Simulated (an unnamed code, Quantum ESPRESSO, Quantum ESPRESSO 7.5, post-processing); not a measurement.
# Fe(100), 5 layers against a metal electrode

How does the Fermi level of Fe(100), 5 layers move as charge is added against a counter-electrode?

Calculated with Quantum ESPRESSO 7.5; plane-wave DFT, PBE, GBRV ultrasoft pseudopotentials (geometry by the unnamed code with PAW datasets; geometry under PBE).

**What experiment says.**

“Anisotropic work function of elemental crystals” (2019, arxiv:1902.07811) quotes from earlier work for Fe (clean (100) face): work function (clean (100) face) 4.75 eV.

Report form: the programs' logs are mostly left out.

## (1) The starting structure

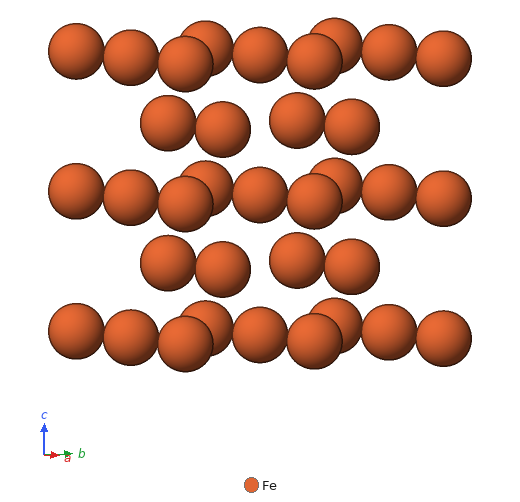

The cell as given, from the side, with the c axis up (iron orange). 2×2×1 cells are drawn. Some periodic images of atoms are drawn too.

The cell holds 5 atoms: 5 Fe. Cell: a = 2.870 Å, b = 2.870 Å, c = 20.740 Å, α = 90.0°, β = 90.0°, γ = 90.0°. It derives from Fe. Vacuum lies along c.

## (2) Relaxation with the unnamed code

A relaxation in the unnamed code fixes the structure of this slab for the runs on it.

Input file input.yaml:

```yaml
crystal:
  lattice:
    - [2.87, 0.0, 0.0]
    - [0.0, 2.87, 0.0]
    - [0.0, 0.0, 20.74]
  atoms:
    - { symbol: Fe, position: [0.0, 0.0, 0.3616200579], spin: 2.5 }
    - { symbol: Fe, position: [0.5, 0.5, 0.4308100289], spin: 2.5 }
    - { symbol: Fe, position: [0.0, 0.0, 0.5], spin: 2.5 }
    - { symbol: Fe, position: [0.5, 0.5, 0.5691899711], spin: 2.5 }
    - { symbol: Fe, position: [0.0, 0.0, 0.6383799421], spin: 2.5 }
magnetization:
  spin_polarized: true
kpoints:
  mp_grid: { grid: [8, 8, 1] }
hamiltonian:
  xc: pbe
scf:
  occupations: { method: fermi_dirac, width: 0.1 }
  convergence: { dr2_threshold: 1.0e-08 }
efield:
  axis: 3
  dipole_correction: true
  ramp_position: 0.97
  ramp_width: 0.04
relax:
  f_tol: 0.01
  constraints: [{ sites: [0, 1, 2] }]
output:
  write_potential: true
  write_density: true
  volumetric_format: npy
```

The run is started by

```
> dft run input.yaml --threads 4 --pin off --max-ram 8192MiB --backend cpu --events-out ev --progress --plain --runs-dir out
```

The job ended after 53 s (4 threads of Intel Xeon Platinum 8259CL at 2.50GHz (Skylake/Cascade Lake), shared host; peak memory 0.7 GiB; 3.2 min of CPU time).

Relaxation path:

| step | energy less that of the first step (eV) | largest force component (eV/Å) |
| --- | --- | --- |
| 1 | 0.0000 | 0.4445 |
| 2 | -0.0140 | 0.2414 |
| 3 | -0.0194 | 0.0140 |
| 4 | -0.0194 | 0.0001 |

Forces are held to the 8 operations that the run works with; a distortion that breaks them can't arise in this run.

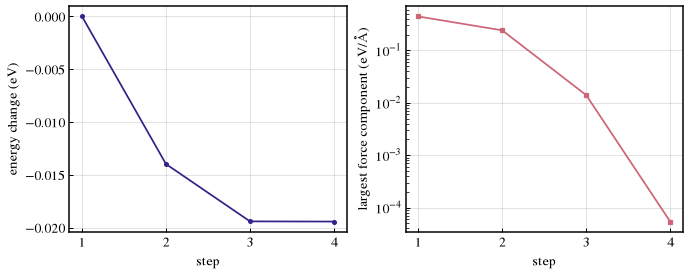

Energy and largest force along the relaxation.

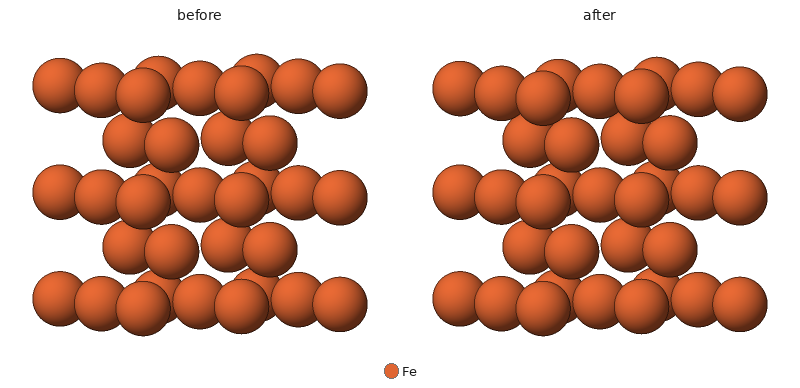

Before and after, at one scale.

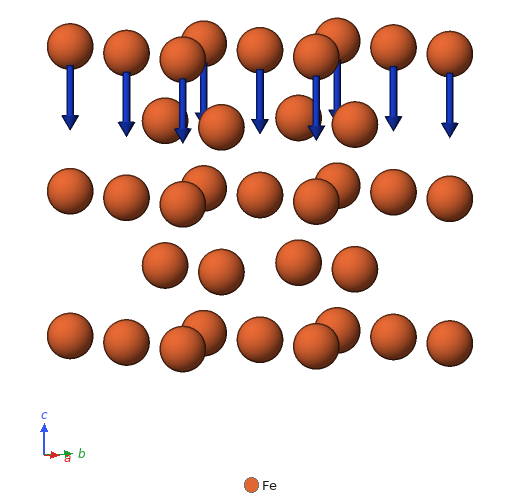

Displacements in the relaxation, exaggerated; the longest in the cell stands for 0.08 Å. 2×2×1 cells are drawn. Some periodic images of atoms are drawn too.

The atoms that moved most (Å):

| atom | dx | dy | dz | length |
| --- | --- | --- | --- | --- |
| Fe5 | 0.000 | 0.000 | -0.082 | 0.082 |

Final coordinates:

```xyz
5
Lattice="2.8700 0.0000 0.0000 0.0000 2.8700 0.0000 0.0000 0.0000 20.7400" Properties=species:S:1:pos:R:3
Fe    0.0000    0.0000    7.5000
Fe    1.4350    1.4350    8.9350
Fe    0.0000    0.0000   10.3700
Fe    1.4350    1.4350   11.8082
Fe    0.0000    0.0000   13.1582
```

The relaxation lowers the energy by 4 meV an atom. Held were the atoms numbered 1, 2 and 3; the forces quoted are those on the free ones.

Read from the output:

| Property | Result |
| --- | --- |
| free energy | -22399.9002 eV |
| energy at zero smearing | -22399.8096 eV |
| smearing term TS | 0.1813 eV |
| Fermi energy | 3.786 eV |
| magnetization | 13.26 μB |
| absolute magnetization | 13.83 μB |
| site moments | 2.972, 2.395, 2.523, 2.316, 2.923 μB |
| symmetry operations | 8 |
| work function of the upper face | 3.870 eV |
| work function of the lower face | 3.849 eV |
| dipole along the normal | -9.43e-4 e·Å |

## (3) SCF with pw.x: charge -0.0247 e

ESM with bc3 puts vacuum below and a metal electrode at the cell's upper end, z = c/2, which holds the counter charge and sets the zero of potential. tot_charge counts missing electrons, so a negative value adds electrons. The energies and forces that the log prints for charged cells are not used here.

Level of this step: plane-wave DFT, PBE, GBRV ultrasoft pseudopotentials (Quantum ESPRESSO 7.5).

Input file q0.in:

```
&control
  prefix = 'q0'
  outdir = './out'
  pseudo_dir = './pseudo'
  calculation = 'scf'
  tprnfor = .true.
/
&system
  ibrav = 0
  nat = 5
  ntyp = 1
  ecutwfc = 40
  ecutrho = 200
  occupations = 'smearing'
  smearing = 'mv'
  degauss = 0.02
  assume_isolated = 'esm'
  esm_bc = 'bc3'
  tot_charge = -0.0247
  nspin = 2
  starting_magnetization(1) = 0.42
/
&electrons
  conv_thr = 1e-08
  mixing_beta = 0.4
  electron_maxstep = 120
  mixing_mode = 'local-TF'
/
ATOMIC_SPECIES
  Fe  55.8450  fe_pbe_v1.5.uspp.F.UPF
CELL_PARAMETERS angstrom
  2.87000000000000 0.00000000000000 0.00000000000000
  0.00000000000000 2.87000000000000 0.00000000000000
  0.00000000000000 0.00000000000000 20.74000000000000
ATOMIC_POSITIONS crystal
  Fe  0.000000000000 0.000000000000 -0.015867203850
  Fe  0.500000000000 0.500000000000 0.053322767150
  Fe  0.000000000000 0.000000000000 0.122512738250
  Fe  0.500000000000 0.500000000000 0.191857729732
  Fe  -0.000000000000 0.000000000000 0.256947242423
K_POINTS automatic
  8 8 1 0 0 0
```

The run is started by

```
> OMP_NUM_THREADS=1 mpirun -n 4 pw.x -nk 4 -in q0.in > q0.out
```

Numbers from this step:

```
Fermi energy                                                   : -2.156 eV
magnetization                                                  : 13.59 μB
absolute magnetization                                         : 14.21 μB
site moments                                                   : 2.999, 2.476, 2.619, 2.421, 2.965 μB
vacuum line at the lower end of the cell, over the Fermi level : 3.867 eV
slope of the potential above                                   : -0.5380 eV/Å
vacuum line at the upper end of the cell, over the Fermi level : 2.156 eV
```

The potential energy, planar mean oscillates, so the rows of the table below give means over windows of 1.44 Å about each position, cut where the curve ends. Its maxima inside the range that stand out by 2 % of the span (Å: eV): 0.3: -5.72, 1.8: -5.53, 3.2: -5.53, 4.6: -7.13, 7.5: 3.43. Its minima: -0.3: -16.9, 1.1: -16.8, 2.5: -16.8, 4.0: -16.9, 5.3: -17.0.

Electrostatic potential energy of an electron; zero at the Fermi level. Potential energy, planar mean against z; means over each step:

| z (Å) | potential energy, planar mean (eV) |
| --- | --- |
| -9.65 | 3.87 |
| -8.21 | 3.86 |
| -6.77 | 3.86 |
| -5.33 | 3.86 |
| -3.89 | 3.84 |
| -2.45 | 3.52 |
| -1.01 | -5.06 |
| 0.43 | -11.3 |
| 1.87 | -11.2 |
| 3.31 | -11.2 |
| 4.75 | -12.4 |
| 6.19 | -2.61 |
| 7.63 | 3.33 |
| 9.07 | 2.85 |

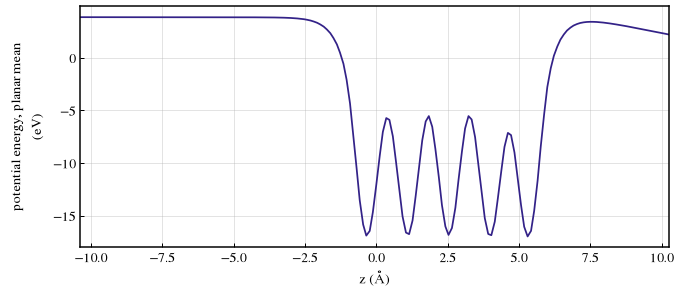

Potential energy, planar mean against z.

The run needed 38 iterations to bring the estimated error under 1e-08 Ry. The cell keeps a moment of 13.6 μB.

Inside the slab this potential holds the local part of the pseudopotentials, which can be repulsive at the nuclei; only its value in the vacuum has a meaning of its own.

Gauss's law asks for a slope of 180.95 q/A = -0.543 eV/Å in the gap; the run gives -0.538.

## (4) Ground state: charge -0.0124 e

The charge is stepped; where the run before has converged, its density is the start.

q1.in is the input of step 3 with these lines changed:

```diff
@@ -1,3 +1,3 @@
 &control
-  prefix = 'q0'
+  prefix = 'q1'
   outdir = './out'
@@ -18,3 +18,3 @@
   esm_bc = 'bc3'
-  tot_charge = -0.0247
+  tot_charge = -0.0124
   nspin = 2
@@ -27,2 +27,3 @@
   mixing_mode = 'local-TF'
+  startingpot = 'file'
 /
```

The run is started by

```
> cp -r out/q0.save out/q1.save
> OMP_NUM_THREADS=1 mpirun -n 4 pw.x -nk 4 -in q1.in > q1.out
```

Numbers from this step:

```
Fermi energy                                                   : -2.986 eV
magnetization                                                  : 13.6 μB
absolute magnetization                                         : 14.22 μB
site moments                                                   : 3.000, 2.477, 2.619, 2.420, 2.969 μB
vacuum line at the lower end of the cell, over the Fermi level : 3.860 eV
slope of the potential above                                   : -0.2695 eV/Å
vacuum line at the upper end of the cell, over the Fermi level : 2.986 eV
```

The electrode's potential over the Fermi level goes from 2.156 to 2.986 eV, the far face's from 3.867 to 3.860 eV.

## (5) Ground state

q2.in is the input of step 4 with these lines changed:

```diff
@@ -1,3 +1,3 @@
 &control
-  prefix = 'q1'
+  prefix = 'q2'
   outdir = './out'
@@ -18,3 +18,3 @@
   esm_bc = 'bc3'
-  tot_charge = -0.0124
+  tot_charge = 0.0
   nspin = 2
```

The run is started by

```
> cp -r out/q1.save out/q2.save
> OMP_NUM_THREADS=1 mpirun -n 4 pw.x -nk 4 -in q2.in > q2.out
```

This step gave:

* Fermi energy: -3.869 eV
* magnetization: 13.61 μB
* absolute magnetization: 14.23 μB
* site moments: 3.000, 2.478, 2.619, 2.42, 2.974 μB
* vacuum line at the lower end of the cell, over the Fermi level: 3.865 eV
* slope of the potential above: 0.002413 eV/Å
* vacuum line at the upper end of the cell, over the Fermi level: 3.870 eV

The run needed 35 iterations to bring the estimated error under 1e-08 Ry. The cell keeps a moment of 13.6 μB.

The electrode's potential over the Fermi level goes from 2.986 to 3.870 eV, the far face's from 3.860 to 3.865 eV.

## (6) Self-consistent run: charge 0.0124 e

q3.in is the input of step 5 with these lines changed:

```diff
@@ -1,3 +1,3 @@
 &control
-  prefix = 'q2'
+  prefix = 'q3'
   outdir = './out'
@@ -18,3 +18,3 @@
   esm_bc = 'bc3'
-  tot_charge = 0.0
+  tot_charge = 0.0124
   nspin = 2
```

The run is started by

```
> cp -r out/q2.save out/q3.save
> OMP_NUM_THREADS=1 mpirun -n 4 pw.x -nk 4 -in q3.in > q3.out
```

Read from the output:

```
Fermi energy                                                   : -4.787 eV
magnetization                                                  : 13.62 μB
site moments                                                   : 3.001, 2.479, 2.619, 2.420, 2.979 μB
vacuum line at the lower end of the cell, over the Fermi level : 3.863 eV
slope of the potential above                                   : 0.2749 eV/Å
vacuum line at the upper end of the cell, over the Fermi level : 4.788 eV
```

The electrode's potential over the Fermi level goes from 3.870 to 4.788 eV, the far face's from 3.865 to 3.863 eV.

## (7) Ground state: charge 0.0247 e

q4.in is the input of step 6 with these lines changed:

```diff
@@ -1,3 +1,3 @@
 &control
-  prefix = 'q3'
+  prefix = 'q4'
   outdir = './out'
@@ -18,3 +18,3 @@
   esm_bc = 'bc3'
-  tot_charge = 0.0124
+  tot_charge = 0.0247
   nspin = 2
```

The run is started by

```
> cp -r out/q3.save out/q4.save
> OMP_NUM_THREADS=1 mpirun -n 4 pw.x -nk 4 -in q4.in > q4.out
```

This step gave:

| Quantity | Value |
| --- | --- |
| Fermi energy | -5.720 eV |
| magnetization | 13.63 μB |
| absolute magnetization | 14.24 μB |
| site moments | 3.001, 2.479, 2.618, 2.420, 2.985 μB |
| vacuum line at the lower end of the cell, over the Fermi level | 3.860 eV |
| slope of the potential above | 0.5454 eV/Å |
| vacuum line at the upper end of the cell, over the Fermi level | 5.722 eV |

The electrode's potential over the Fermi level goes from 4.788 to 5.722 eV, the far face's from 3.863 to 3.860 eV.

## (8) Ground state: charge 0.0494 e

q5.in is the input of step 7 with these lines changed:

```diff
@@ -1,3 +1,3 @@
 &control
-  prefix = 'q4'
+  prefix = 'q5'
   outdir = './out'
@@ -18,3 +18,3 @@
   esm_bc = 'bc3'
-  tot_charge = 0.0247
+  tot_charge = 0.0494
   nspin = 2
```

The run is started by

```
> cp -r out/q4.save out/q5.save
> OMP_NUM_THREADS=1 mpirun -n 4 pw.x -nk 4 -in q5.in > q5.out
```

Numbers from this step:

```
Fermi energy                                                   : -7.648 eV
magnetization                                                  : 13.64 μB
absolute magnetization                                         : 14.25 μB
site moments                                                   : 3.002, 2.481, 2.617, 2.420, 2.997 μB
vacuum line at the lower end of the cell, over the Fermi level : 3.868 eV
slope of the potential above                                   : 1.089 eV/Å
vacuum line at the upper end of the cell, over the Fermi level : 7.652 eV
```

The electrode's potential over the Fermi level goes from 5.722 to 7.652 eV, the far face's from 3.860 to 3.868 eV.

Gauss's law asks for a slope of 180.95 q/A = 1.085 eV/Å in the gap; the run gives 1.089.

Each curve counts from the Fermi level of its own run.

The potential energy (potential at -0.0247 e) oscillates, so the rows of the table below give means over windows of 1.44 Å about each position, cut where the curve ends. Its maxima inside the range that stand out by 2 % of the span (Å: eV): 0.3: -5.72, 1.8: -5.53, 3.2: -5.53, 4.6: -7.13, 7.5: 3.43. Its minima: -0.3: -16.9, 1.1: -16.8, 2.5: -16.8, 4.0: -16.9, 5.3: -17.0.

The runs together. Table of potential energy by z; means over each step:

| z (Å) | potential at -0.0247 e (eV) | potential at -0.0124 e (eV) | potential at 0 e (eV) | potential at 0.0124 e (eV) | potential at 0.0247 e (eV) | potential at 0.0494 e (eV) |
| --- | --- | --- | --- | --- | --- | --- |
| -9.65 | 3.87 | 3.86 | 3.86 | 3.86 | 3.86 | 3.87 |
| -8.21 | 3.86 | 3.86 | 3.86 | 3.86 | 3.86 | 3.87 |
| -6.77 | 3.86 | 3.86 | 3.86 | 3.86 | 3.86 | 3.87 |
| -5.33 | 3.86 | 3.85 | 3.86 | 3.86 | 3.86 | 3.87 |
| -3.89 | 3.84 | 3.84 | 3.85 | 3.85 | 3.85 | 3.85 |
| -2.45 | 3.52 | 3.52 | 3.53 | 3.53 | 3.52 | 3.53 |
| -1.01 | -5.06 | -5.06 | -5.06 | -5.06 | -5.06 | -5.05 |
| 0.43 | -11.3 | -11.3 | -11.3 | -11.3 | -11.3 | -11.3 |
| 1.87 | -11.2 | -11.2 | -11.2 | -11.2 | -11.2 | -11.2 |
| 3.31 | -11.2 | -11.2 | -11.2 | -11.2 | -11.2 | -11.2 |
| 4.75 | -12.4 | -12.4 | -12.4 | -12.4 | -12.4 | -12.4 |
| 6.19 | -2.61 | -2.62 | -2.62 | -2.62 | -2.61 | -2.59 |
| 7.63 | 3.33 | 3.48 | 3.66 | 3.86 | 4.08 | 4.55 |
| 9.07 | 2.85 | 3.33 | 3.86 | 4.43 | 5.01 | 6.23 |

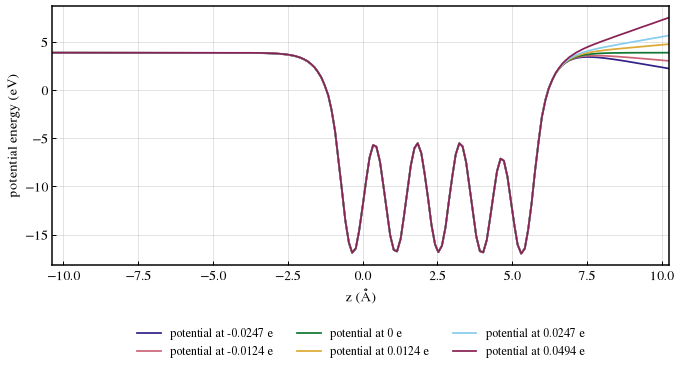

Potential energy, plotted against z.

## (9) Potential against charge, and the capacitance

Numbers from this step:

```
mean capacitance (straight-line fit) : 2.615 μF/cm²
effective gap ε₀/C                   : 3.386 Å
```

Electrode's potential less the Fermi level against charge of the slab:

| charge of the slab (1e13 e/cm²) | electrode's potential less the Fermi level (eV) |
| --- | --- |
| -3.00 | 2.16 |
| -1.51 | 2.99 |
| 0.00 | 3.87 |
| 1.51 | 4.79 |
| 3.00 | 5.72 |
| 6.00 | 7.65 |

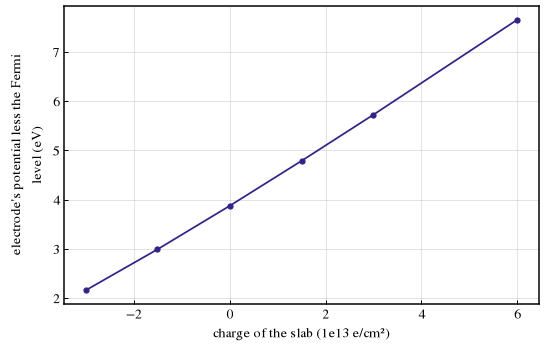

Electrode's potential less the Fermi level, plotted against charge of the slab.

The differential capacitance by charge of the slab:

| charge of the slab (1e13 e/cm²) | differential capacitance (μF/cm²) |
| --- | --- |
| -2.25 | 2.88 |
| -0.75 | 2.73 |
| 0.75 | 2.63 |
| 2.25 | 2.56 |
| 4.50 | 2.49 |

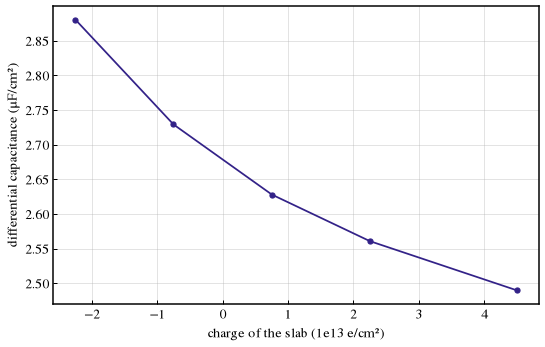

Differential capacitance against charge of the slab.

## (10) SCF with pw.x: constant Fermi level -4.0 eV

GC-SCF turns the question round: the Fermi level is set (gcscf_mu, against the electrode) and the charge is found.

mu0.in is the input of step 8 with these lines changed:

```diff
@@ -1,3 +1,3 @@
 &control
-  prefix = 'q5'
+  prefix = 'mu0'
   outdir = './out'
@@ -18,12 +18,16 @@
   esm_bc = 'bc3'
-  tot_charge = 0.0494
+  lgcscf = .true.
+  gcscf_mu = -4.0
   nspin = 2
   starting_magnetization(1) = 0.42
+  gcscf_conv_thr = 0.001
 /
 &electrons
-  conv_thr = 1e-08
-  mixing_beta = 0.4
-  electron_maxstep = 120
-  mixing_mode = 'local-TF'
-  startingpot = 'file'
+  conv_thr = 1e-09
+  mixing_beta = 0.2
+  electron_maxstep = 160
+  mixing_mode = 'TF'
+  diagonalization = 'rmm-davidson'
+  diago_rmm_conv = .false.
+  diago_full_acc = .true.
 /
```

The run is started by

```
> OMP_NUM_THREADS=1 mpirun -n 4 pw.x -nk 4 -in mu0.in > mu0.out
```

This step gave:

```
Fermi energy                                                   : -4.000 eV
magnetization                                                  : 13.61 μB
absolute magnetization                                         : 14.23 μB
charge found by GC-SCF                                         : 0.001786 e
site moments                                                   : 3.000, 2.478, 2.619, 2.420, 2.975 μB
vacuum line at the lower end of the cell, over the Fermi level : 3.863 eV
slope of the potential above                                   : 0.04163 eV/Å
vacuum line at the upper end of the cell, over the Fermi level : 4.001 eV
```

The potential energy, planar mean oscillates, so the rows of the table below give means over windows of 1.39 Å about each position, cut where the curve ends. Its maxima inside the range that stand out by 2 % of the span (Å: eV): 0.3: -5.72, 1.8: -5.53, 3.2: -5.53, 4.6: -7.13. Its minima: -0.3: -16.9, 1.1: -16.7, 2.5: -16.8, 4.0: -16.8, 5.3: -17.0.

Electrostatic potential energy of an electron; zero at the Fermi level. Table of potential energy, planar mean by z; means over each step:

| z (Å) | potential energy, planar mean (eV) |
| --- | --- |
| -9.67 | 3.86 |
| -8.28 | 3.86 |
| -6.89 | 3.86 |
| -5.50 | 3.86 |
| -4.11 | 3.85 |
| -2.72 | 3.68 |
| -1.33 | -0.786 |
| 0.06 | -11.2 |
| 1.45 | -11.2 |
| 2.84 | -11.2 |
| 4.23 | -11.9 |
| 5.62 | -9.61 |
| 7.01 | 2.98 |
| 8.40 | 3.89 |
| 9.79 | 3.97 |

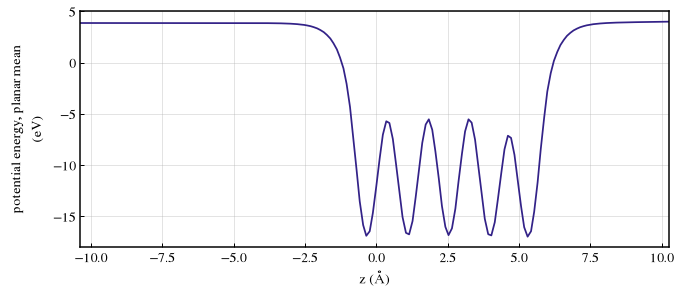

Potential energy, planar mean, plotted against z.

Gauss's law asks for a slope of 180.95 q/A = 0.039 eV/Å in the gap; the run gives 0.042.

## (11) SCF with pw.x: constant Fermi level -3.5 eV

mu1.in is the input of step 10 with these lines changed:

```diff
@@ -1,3 +1,3 @@
 &control
-  prefix = 'mu0'
+  prefix = 'mu1'
   outdir = './out'
@@ -19,3 +19,3 @@
   lgcscf = .true.
-  gcscf_mu = -4.0
+  gcscf_mu = -3.5
   nspin = 2
```

The run is started by

```
> OMP_NUM_THREADS=1 mpirun -n 4 pw.x -nk 4 -in mu1.in > mu1.out
```

Read from the output:

| Property | Result |
| --- | --- |
| Fermi energy | -3.500 eV |
| absolute magnetization | 14.22 μB |
| charge found by GC-SCF | -0.005131 e |
| site moments | 3.000, 2.477, 2.619, 2.420, 2.972 μB |
| vacuum line at the lower end of the cell, over the Fermi level | 3.864 eV |
| slope of the potential above | -0.1102 eV/Å |
| vacuum line at the upper end of the cell, over the Fermi level | 3.501 eV |

Gauss's law asks for a slope of 180.95 q/A = -0.113 eV/Å in the gap; the run gives -0.110.

(Part 1 of 2 ends here.)

[Logs are printed without paths, hosts, clocks, repeated set-up lines and the standing remarks that a program may print on its own settings, such as how far it seeks lower states.]

[Hosts, paths, dates, database ids (printed as entryN), source tags and the programs' standing remarks are cut or masked in the printed files.]

[Maps of the electrostatic potential energy from the unnamed code leave out the sawtooth potential of an applied field or a dipole correction, so their vacuum need not be flat; planar profiles and work functions include it.]
